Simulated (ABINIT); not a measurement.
# A GW chain in ABINIT: K2Se (Fm-3m), part 3 of 3

Aim: the G0W0 gap of K2Se (Fm-3m) on LDA, step by step.

ABINIT 10.8.3; LDA and many-body steps on it, plane waves. Known limits of the many-body steps: not at the basis limit; no spin-orbit coupling; coarse k mesh.

So far. Step 4 (Empty states on the mesh, 2×2×2 mesh, 103 bands): On this mesh the gap is 1.896 eV. Step 5 (Screening, 2×2×2 mesh, 95 bands, screening to 106.1 eV): Local fields lower ε∞ by 18 %. On a Γ-centred mesh this coarse the value itself is usually too large, while a short band sum pulls it down.

**6. Self-energy, 2×2×2 mesh, 95 bands, screening to 106.1 eV**

The self-energy is evaluated for the states that the input lists, and the levels follow from it, in one-shot runs by the linearised quasiparticle equation.

This step: G0W0 on LDA, plane waves, norm-conserving pseudopotentials.

The input, run.abi:

```
acell 3*1.0 Angstrom
rprim 
  0.000000000000 3.838000000000 3.838000000000
  3.838000000000 0.000000000000 3.838000000000
  3.838000000000 3.838000000000 0.000000000000
ntypat 2
znucl 19 34
natom 3
typat 1 1 2
xred 
  0.250000000000 0.250000000000 0.250000000000
  0.750000000000 0.750000000000 0.750000000000
  0.000000000000 0.000000000000 0.000000000000
pp_dirpath "pseudos"
pseudos "K.upf, Se.upf"
ecut 48
ngkpt 2 2 2
nshiftk 1
shiftk 0 0 0
kptopt 1
chksymbreak 0
istwfk *1
occopt 1
irdwfk 1
optdriver 4
nband 95
gwcalctyp 0
ecutsigx 48
symsigma 1
nkptgw 2
kptgw 
  0.5000000000 0.5000000000 0.0000000000
  0.0000000000 0.0000000000 0.0000000000
bdgw 
  20 23
  19 24
ecuteps 3.9
irdscr 1
ppmodel 1
indata_prefix "in"
outdata_prefix "out"
tmpdata_prefix "tmp"
```

Run with:

```console
$ OMP_NUM_THREADS=1 mpirun -n 4 abinit run.abi > log
```

Numbers of over 12 decimals in the logs are rounded to 6 here.

The log of the run:

```text
.Version 10.8.3 of ABINIT. v10.8.2 released Aug 2026.

 Symmetries : space group Fm -3 m (#225); Bravais cF (face-center cubic)
[... echo of the input left out ...]
== DATASET  1 ==================================================================
-   mpi_nproc: 4, omp_nthreads: 1 (-1 if OMP is not activated)

--- !DatasetInfo
iteration_state: {dtset: 1, }
dimensions: {natom: 3, nkpt: 3, mband: 95, nsppol: 1, nspinor: 1, nspden: 1, mpw: 12150, }
cutoff_energies: {ecut:  48.0, pawecutdg:  -1.0, }
electrons: {nelect:   4.20000000E+01, charge:   0.00000000E+00, occopt:   1.00000000E+00, tsmear:   1.00000000E-02, }

 SIGMA: Calculation of the GW corrections

 Based on a program developped by R.W. Godby, V. Olevano, G. Onida, and L. Reining.
 Incorporated in ABINIT by V. Olevano, G.-M. Rignanese, and M. Torrent.
.Using double precision arithmetic ; gwpc =  8

[... cell and pseudopotentials left out ...]
--------------------------------------------------------------------------------

 ==== K-mesh for the wavefunctions ====
 Number of points in the irreducible wedge :     3
[... list of points left out ...]
 Together with 48 symmetry operations and time-reversal symmetry
 yields     8 points in the full Brillouin Zone.

 ==== Q-mesh for screening function ====
 Number of points in the irreducible wedge :     3
[... list of points left out ...]
 Together with 48 symmetry operations and time-reversal symmetry
 yields     8 points in the full Brillouin Zone.

 vcoul_init : cutoff-mode = AUXILIARY_FUNCTION
 q-points for optical limit:   1
     1)      0.000010    0.000020    0.000030
 setmesh: FFT mesh size selected  =    64x   64x   64
          total number of points  =       262144

 Number of electrons calculated from density =   42.0000; Expected =   42.0000
 average of density, n =  0.055044
 r_s =    1.6308
 omega_plasma =   22.6313 [eV]

 === KS Band Gaps ===
  >>>> For spin  1
   Minimum direct gap =   2.0370 [eV], located at k-point      :   0.0000  0.0000  0.0000
   Fundamental gap    =   1.8954 [eV], Top of valence bands at :   0.5000  0.5000  0.0000
                                       Bottom of conduction at :   0.0000  0.0000  0.0000
 SIGMA fundamental parameters:
 PLASMON POLE MODEL  1
 number of plane-waves for SigmaX                12039
 number of plane-waves for SigmaC and W            283
 number of plane-waves for wavefunctions         12039
 number of bands                                    95
 number of independent spin polarizations            1
 number of spinorial components                      1
 number of k-points in IBZ                           3
 number of q-points in IBZ                           3
 number of symmetry operations                      48
 number of k-points in BZ                            8
 number of q-points in BZ                            8
 number of frequencies for dSigma/dE                 9
 frequency step for dSigma/dE [eV]                0.25
 number of omega for Sigma on real axis              0
 max omega for Sigma on real axis  [eV]           0.00
 zcut for avoiding poles [eV]                     0.10

 EPSILON^-1 parameters (SCR file):
 dimension of the eps^-1 matrix on file            283
 dimension of the eps^-1 matrix used               283
 number of plane-waves for wavefunctions         12039
 number of bands                                    95
 number of q-points in IBZ                           3
 number of frequencies                               2
 number of real frequencies                          1
 number of imag frequencies                          1

 matrix elements of self-energy operator (all in [eV])

 Perturbative Calculation

--- !SelfEnergy_ee
iteration_state: {dtset: 1, }
kpoint     : [   0.500,    0.500,    0.000, ]
spin       : 1
KS_gap     :    3.186
QP_gap     :    4.254
Delta_QP_KS:    1.067
data: !SigmaeeData |
     Band     E0 <VxcDFT>   SigX SigC(E0)      Z dSigC/dE  Sig(E)    E-E0       E
       20   1.333 -12.865 -15.166   1.897   0.794  -0.259 -13.186  -0.322   1.011
       21   1.333 -12.865 -15.166   1.897   0.794  -0.259 -13.186  -0.322   1.011
       22   4.519  -6.138  -2.411  -2.837   0.838  -0.193  -5.392   0.746   5.265
       23   6.073  -8.433  -3.605  -3.077   0.830  -0.205  -6.980   1.453   7.526

--- !SelfEnergy_ee
iteration_state: {dtset: 1, }
kpoint     : [   0.000,    0.000,    0.000, ]
spin       : 1
KS_gap     :    2.037
QP_gap     :    3.214
Delta_QP_KS:    1.177
data: !SigmaeeData |
     Band     E0 <VxcDFT>   SigX SigC(E0)      Z dSigC/dE  Sig(E)    E-E0       E
       19   1.191 -12.522 -14.767   1.877   0.793  -0.261 -12.814  -0.292   0.899
       20   1.191 -12.522 -14.767   1.877   0.793  -0.261 -12.814  -0.292   0.899
       21   1.191 -12.522 -14.767   1.877   0.793  -0.261 -12.814  -0.292   0.899
       22   3.228  -7.106  -3.228  -2.819   0.836  -0.196  -6.220   0.886   4.114
       23   6.490  -8.961  -3.837  -3.058   0.831  -0.204  -7.245   1.716   8.205
       24   6.490  -8.961  -3.837  -3.058   0.831  -0.204  -7.245   1.716   8.205

== END DATASET(S) ==============================================================
================================================================================

 -outvars: echo values of variables after computation  --------
           etotal      0.0000000000E+00
            nband          95
             nkpt           3
          spgroup         225
 [... the other variables as echoed above ...]

 Calculation completed.
```

The job ended after 8.7 s (4 MPI ranks of Arm Neoverse V1, shared host; peak memory 1.2 GiB).

Numbers from this step:

```
G0W0 gap on the points computed              : 3.103 eV
starting gap on the mesh                     : 1.896 eV
k of the valence top                         : 0.5, 0.5, 0
k of the conduction bottom                   : 0, 0, 0
Z at the valence top                         : 0.794
Z at the conduction bottom                   : 0.836
least direct G0W0 gap on the computed points : 3.215 eV
```

The gap on the mesh goes from 1.90 eV to 3.10 eV, a correction of +1.21 eV.

Limits: finite bands, cutoff and mesh; no spin-orbit coupling; coarse k mesh. v1 is the top filled band, c1 the lowest empty one. The levels before and after the correction (eV, zero at the valence-band top of each column):

```tsv
	conduction bottom	valence top
Kohn-Sham	1.90	0.00
G0W0	3.10	0.00
```

```tsv
	level	energy (eV)
Kohn-Sham	(0.5 0.5 0) v2-v1	0.000
Kohn-Sham	(0.5 0.5 0) c1	3.187
Kohn-Sham	(0.5 0.5 0) c2	4.740
Kohn-Sham	Γ v3-v1	-0.141
Kohn-Sham	Γ c1	1.896
Kohn-Sham	Γ c2-c3	5.157
G0W0	(0.5 0.5 0) v2-v1	0.000
G0W0	(0.5 0.5 0) c1	4.254
G0W0	(0.5 0.5 0) c2	6.515
G0W0	Γ v3-v1	-0.112
G0W0	Γ c1	3.103
G0W0	Γ c2-c3	7.194
```

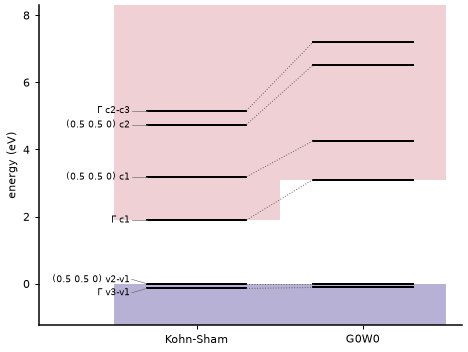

Levels before and after the correction. Shaded: valence and conduction bands.

**7. Where the time went**

Times are wall times on the hardware named with each run, good to a factor of about two.

```tsv
step	time	share	memory (GiB)
ground state	58 s	23 %	0.55
bands along the symmetry lines	2 min	47 %	0.6
empty states on the mesh	46 s	19 %	0.36
screening	18 s	7 %	1.3
self-energy	8.7 s	4 %	1.2
```

**8. Results**

| Property | Result |
| --- | --- |
| LDA gap | 1.90 eV, indirect |
| G0W0 gap on the mesh | 3.10 eV |
| GW settings | 2×2×2 mesh, 95 bands, screening to 106.1 eV, Godby-Needs plasmon pole |
| known limits | not at the basis limit; no spin-orbit coupling; coarse k mesh |

**Reading.** G0W0 moves the gap on the mesh from 1.90 eV to 3.10 eV (+1.21 eV), with Z of 0.79 and 0.84 at the edges. Local fields lower the RPA ε∞ on this mesh from 5.56 to 4.53; a Γ-centred mesh this coarse tends to raise both, most where the direct gap is narrow, while a short band sum lowers them. Only 2 of the mesh's irreducible points were corrected, so a valley elsewhere could overtake. The dearest step here is «bands along the symmetry lines». Bands and cutoff are finite, so the gap is not at the basis limit. The miss can reach some tenths of an eV and take either sign; the mesh is an error of its own. In the G0W0 run levels were corrected at 2 k points alone, so a gap called «on the mesh» is the least over those, and an edge elsewhere would be missed. The 2×2×2 mesh is coarse for this cell, which bears on the long-range parts of exchange and screening. The many-body steps are scalar-relativistic: spin-orbit coupling is not in them.

[Paths, hosts, dates, memory and timing lines, banners, echoed tables and standing remarks are left out of the program output.]

[Logs are printed without paths, hosts, clocks, repeated set-up lines and the standing remarks that a program may print on its own settings, such as how far it seeks lower states.]

[Runs of the session that timed out or met a known fault of the program may be left out.]

[Hosts, paths, dates, database ids (printed as entryN), source tags and the programs' standing remarks are cut or masked in the printed files.]

[G0W0 gaps are taken among the corrected bands and points alone; a level outside them can change the order at an edge.]

[Where the unnamed code stands beside ABINIT at settings called matched, ABINIT's density can come from a denser mesh and the files from another edition; pairs whose starting gaps differed by over 0.03 eV were left out, so agreement reads better than it is.]
